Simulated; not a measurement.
## Field-gradient calculation of Se

Se (3 atoms in the cell), computed with DFT, PBE, PAW with the program's default frozen-core files, scalar-relativistic, no spin polarisation.

The structure derives from an entry of the Crystallography Open Database. It belongs to a series of runs on one base structure; here: equal xx and yy strain of -3 %, PAW files. Figures and captions count atoms from 1; the log counts them from 0 in places.

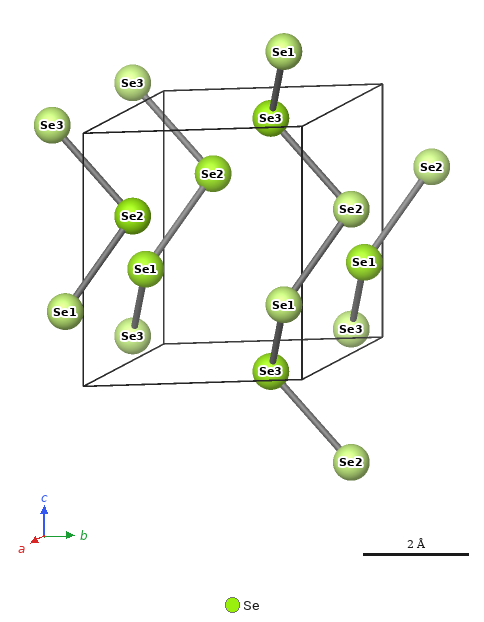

Figure 1. The structure as given in the input (ball-and-stick view of the cell of the calculation, seen slightly off an axis; neighbours outside the cell are drawn fainter; atoms are numbered from 1 in the order of the input). Near neighbours in the crystal (not all of them lie inside the picture): Se has 2 Se at 2.34 Å.

**The input**
```yaml
crystal:
  lattice:
    - [4.2352139504, 0.0, 0.0]
    - [-2.1176069753, 3.6678028716, 0.0]
    - [0.0, 0.0, 4.9536]
  atoms:
    - { symbol: Se, position: [0.2254, 0.0, 0.3333333333] }
    - { symbol: Se, position: [0.0, 0.2254, 0.6666666667] }
    - { symbol: Se, position: [0.7746, 0.7746, 0.0] }
kpoints:
  mp_grid: { grid: [6, 6, 5] }
scf:
  occupations: { method: fermi_dirac, width: 0.03 }
hamiltonian:
  xc: pbe
  pseudopotentials: { kind: paw }
output:
  forces: true
  stress: true
  eigenvalues: true
  efg: { contact_densities: true }
```

Run as:
```bash
dft run input.yaml --threads 1 --pin off --max-ram 4096MiB --backend cpu --events-out ev --progress --plain --runs-dir out
```

**The program's output**
```
Engine: dft, x86_64-unknown-linux-gnu
Pseudopotentials: kind: paw
Pseudopotential: Se, paw, valence charge 16, recommended cutoff 420 eV (normal), Se.paw
Functional definition: PBE
  parameter kappa = 0.804
  parameter beta = 0.06672455060314922
  exchange = pbe_x(kappa = kappa, mu = beta*pi^2/3)
  correlation = pbe_c(beta = beta)
Crystal: 3 atoms, lattice volume = 76.949 Å³
Basis set: ecut = 420 eV, 1499 PW (Γ), exchange–correlation on 60×60×72 points (8 copies of the dense FFT grid, shifted against one another)
Bands: 29, of which v1, the nominal top of the filled ones, is band 24 counted from 1 (23 counted from 0)
Symmetry: 6 space group operations
Space group: P3121 (ITA 152), of the structure as read, at distance tolerance 4.3e-5 Å
k-points: 27 of 180 (time reversal used)
Non-local potential: Se, projectors of the file, l = 0: 2, l = 1: 2, l = 2: 3, l = 3: 1
PAW form: soft (Blöchl's): semilocal exchange-correlation on the pseudo side does not see the compensation charge
PAW one-centre angular grid: Se, 590 points (default); XC on 64 Gauss nodes
Initial density: superposition of atomic densities (neutral atoms: chi_scale 0, normalization atom), corrected by the library's trained network
Initial wavefunctions: pseudopotential atomic-orbital guess
Functional: x = pbe(κ = 0.804, μ = 0.2195149727645171), c = pbe(β = 0.06672455060314922)
SCF iter   1: F=—  HF=-16407.087823 eV  |F-HF|=—  |Δ(HF+E_count)|=         —  Δρ=1.71e-3  dr2=1.41e-3  ethr=1.77e-3  ⟨swp⟩=6.2  Hψ=3401  notcnv=0
preconditioner: auto → Resta (q_TF=auto, 2.522 Å⁻¹)  ε∞=3.8  [insulator: Δε(μ)=1.326 eV  Ē_g=10.678 eV  σ=0.030 eV  W_gap=1.00  n_scr=20 (ndim 8)  ℏωp=18.0 eV  f_vac=0.071  D(μ)=0.00/eV (n_scr^D=0)  ε∞_Penn≈3.8]
SCF iter   2: F=—  HF=-16407.088046 eV  |F-HF|=—  |Δ(HF+E_count)|=   2.23e-4  Δρ=9.82e-4  dr2=4.64e-4  ethr=2.95e-6  ⟨swp⟩=2.2  Hψ=1636  notcnv=0  defer=20
SCF iter   3: F=—  HF=-16407.088423 eV  |F-HF|=—  |Δ(HF+E_count)|=   3.76e-4  Δρ=2.24e-4  dr2=3.31e-5  ethr=9.67e-7  ⟨swp⟩=2.8  Hψ=1507  notcnv=0  defer=20
SCF iter   4: F=—  HF=-16407.088442 eV  |F-HF|=—  |Δ(HF+E_count)|=   1.93e-5  Δρ=7.21e-5  dr2=2.32e-6  ethr=6.90e-8  ⟨swp⟩=2.0  Hψ=1409  notcnv=0  defer=20
SCF iter   5: F=—  HF=-16407.088445 eV  |F-HF|=—  |Δ(HF+E_count)|=   3.29e-6  Δρ=1.73e-5  dr2=2.54e-7  ethr=4.84e-9  ⟨swp⟩=2.0  Hψ=1409  notcnv=0  defer=20
SCF iter   6: F=-16407.088446 eV  HF=-16407.088446 eV  |F-HF|=1.72e-8  |Δ(HF+E_count)|=   4.45e-7  Δρ=5.73e-6  dr2=3.17e-8  ethr=2.08e-10  ⟨swp⟩=6.7  Hψ=3278  notcnv=0
SCF 1 converged in 6 iterations: F = -16407.088446 eV  dr2 = 3.17e-8
  greatest PAW one-centre occupation: 1.000 electrons in one spin orbital (limit 2), on the Se atom at site 1 (counted from 0), in its partial waves of l = 2
SCF converged after 6 iterations
Free energy (F): -16407.088446 eV
Harris-Foulkes:  -16407.088446 eV  (|F-HF|=1.72e-8)
Internal energy: -16407.088446 eV  (E = F + TS)
E sigma→0 (E₀):  -16407.088446 eV
Fermi energy:    8.353488 eV
--- Per-component energies (eV) ---
  E_band       = -1191.299988
  E_kinetic    = 354.466172
  E_local      = -7543.621068  (includes V_loc(G=0)·N_el)
  E_nonlocal   = -1783.419791
  E_hartree    = 3710.868748
  E_xc         = -312.246262
  E_vxc        = -293.899314  (∫ρ·V_xc dr)
  E_paw        = -5735.562240  (= ΣΔE_a)
  E_vpaw       = 653.432712  (= ΣTr[D̂ρ^β])
  E_aug_tail   = -0.001789  (compensation charges beyond the density's cutoff)
  E_ewald      = -5097.572216
  E_smearing   = -0.000000  (= −TS)
  E_closure    = 0.000000  (closes the sum)
  Σ components = -16407.088446   (vs F -16407.088446, Δ=0.00e0)
--- Forces (eV/Å), atoms counted from 1 ---
  atom   1  Se     1.00111381     0.00000000     0.00000000
  atom   2  Se    -0.50055691     0.86698999    -0.00000000
  atom   3  Se    -0.50055691    -0.86698999    -0.00000000
  max |Σ_I F_I| component: 2.22e-16 eV/Å
--- Stress (GPa, compression-positive) ---
        5.271821       0.000000       0.000000
        0.000000       5.271821       0.000000
        0.000000       0.000000       8.166560
  P = ⅓ Tr σ = 6.2367 GPa (62.367 kbar)
--- PAW observables at the nuclei: V_zz in 10²¹ V/m², potentials from the cell's mean, atoms counted from 1 ---
  atom   1  Se V_zz =   -49.960638   η = 0.3771   by run symmetry: allowed
            electrostatic potential = -4708.500641 V   contact ρ = 262904.054167 e/Å³
  atom   2  Se V_zz =   -49.960638   η = 0.3771   by run symmetry: allowed
            electrostatic potential = -4708.500641 V   contact ρ = 262904.054167 e/Å³
  atom   3  Se V_zz =   -49.960638   η = 0.3771   by run symmetry: allowed
            electrostatic potential = -4708.500641 V   contact ρ = 262904.054167 e/Å³
--- Band table (eV; the first three rows and the last of 27) ---
  k-point 0: bands = ["-40.6171", "-40.6171", "-40.5734", "-40.5643", "-40.5643", "-40.5101", "-40.3969", "-40.3904", "-40.3904", "-40.3407", "-40.3407", "-40.3369", "-40.3164", "-40.2866", "-40.2866", "-8.5143", "-4.1570", "-4.1570", "3.8445", "3.8445", "3.8518", "5.5772", "5.5772", "7.3153", "9.6629", "9.6629", "10.0469", "14.0785", "14.1016"]
  k-point 1: bands = ["-40.6297", "-40.6018", "-40.5747", "-40.5698", "-40.5558", "-40.5153", "-40.3967", "-40.3930", "-40.3878", "-40.3421", "-40.3392", "-40.3371", "-40.3138", "-40.2921", "-40.2831", "-8.3181", "-5.5739", "-2.7489", "3.2798", "3.9621", "4.1736", "5.6427", "5.8855", "7.0264", "9.3463", "9.3597", "9.6984", "14.4744", "14.6716"]
  k-point 2: bands = ["-40.6367", "-40.5881", "-40.5792", "-40.5726", "-40.5435", "-40.5284", "-40.3961", "-40.3950", "-40.3861", "-40.3431", "-40.3381", "-40.3374", "-40.3072", "-40.2993", "-40.2814", "-7.7382", "-6.8038", "-1.7333", "2.6950", "4.2054", "4.3219", "5.9180", "6.3488", "6.4123", "9.0002", "9.0069", "9.1849", "13.8344", "14.8051"]
  k-point 26: bands = ["-40.6366", "-40.5876", "-40.5788", "-40.5725", "-40.5436", "-40.5284", "-40.3963", "-40.3950", "-40.3859", "-40.3436", "-40.3379", "-40.3370", "-40.3089", "-40.3003", "-40.2793", "-7.1728", "-6.3791", "-3.0340", "1.7416", "2.1967", "2.8739", "6.1207", "7.2038", "7.6565", "9.0448", "10.6087", "10.7694", "14.3724", "15.6148"]
```

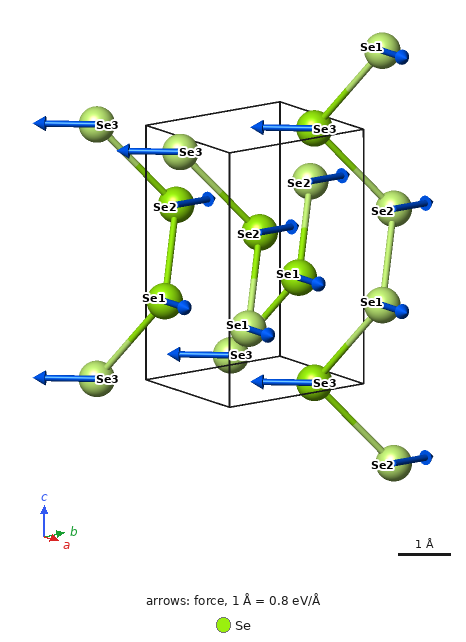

Figure 2. Forces on the atoms as blue arrows (ball-and-stick view of the cell of the calculation, seen slightly off an axis; neighbours outside the cell are drawn fainter; atoms are numbered from 1 in the order of the input). The largest act on all 3 Se atoms (1.00 eV/Å). The geometry is not a stationary point of this energy.

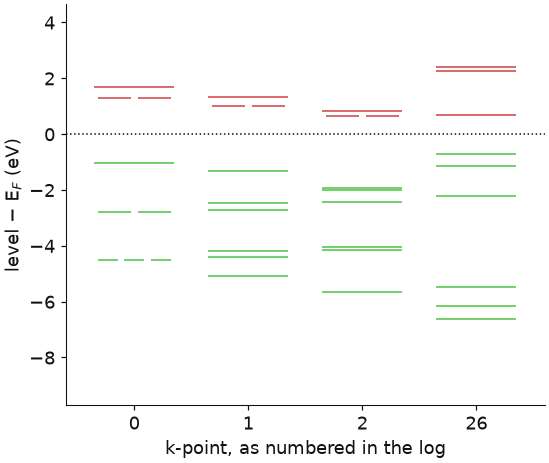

Figure 3. Kohn–Sham levels near the Fermi level (dotted) at the few k-points that the log prints; levels within 0.02 eV of each other stand side by side. Among these points the highest filled and lowest empty levels are 1.34 eV apart; the gap on the full mesh, 1.33 eV, has an edge at a point that isn't printed.

**Results in brief**

- outcome: converged
- space group (tolerance 0.01 Å): P3₁21 (152)
- electrons treated: 48
- free energy: −16407.0884 eV
- Fermi energy: 8.353 eV
- gap on the k-point mesh: 1.33 eV
- pressure: 6.24 GPa
- field gradient V_zz (10²¹ V/m²): Se −49.96, Se −49.96, Se −49.96
- largest force (length of the vector): 1.001 eV/Å
- hardware: 1 thread of Intel Xeon @ 2.90GHz (Ice Lake), 64 GiB of memory available, shared host
- wall time: 5.5 s
- peak memory: 0.37 GiB

The cell is under a pressure of 6.2 GPa at this level, so it is not at its equilibrium volume.
